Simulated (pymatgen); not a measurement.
# Powder pattern of EuAs₃

EuAs₃ in the monoclinic space group C2/m, a = 9.393 Å, b = 7.640 Å, c = 5.763 Å and β = 112.1° (computed by DFT). This is a computed pattern, not a measured one: kinematic X-ray intensities for X-rays of 1 Å from 1° to 30°, with the atoms at rest and neutral spherical atoms. Lines under 1 % of the strongest are left out.

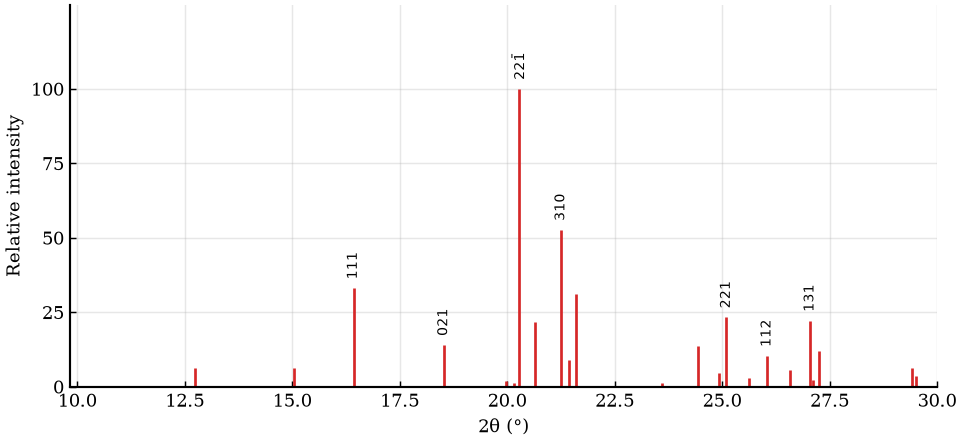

The strongest line is (221̄) at 2θ = 20.28°, which by Bragg's law belongs to a spacing of 2.840 Å. The next strongest, (310) at 21.25°, reaches 53 % of it. The first line, (111̄) at 12.74°, comes from the widest-spaced planes that reflect noticeably, 4.508 Å apart. h + k is even for every line, because the cell is C-centred.

The nine strongest lines:

| 2θ (°) | d (Å) | hkl | planes | relative intensity |
| --- | --- | --- | --- | --- |
| 16.43 | 3.500 | 111 | 4 | 33 |
| 18.52 | 3.107 | 021 | 4 | 14 |
| 20.28 | 2.840 | 221̄ | 4 | 100 |
| 20.64 | 2.791 | 202̄ | 2 | 22 |
| 21.25 | 2.712 | 310 | 4 | 53 |
| 21.59 | 2.670 | 002 | 2 | 31 |
| 24.43 | 2.363 | 312̄ | 4 | 13 |
| 25.10 | 2.301 | 221 | 4 | 23 |
| 27.04 | 2.138 | 131 | 4 | 22 |

Measured cost: 3.3 s on 1 thread of AMD EPYC 7R43 (Zen 3), shared host (pymatgen, X-ray powder pattern, EuAs3).
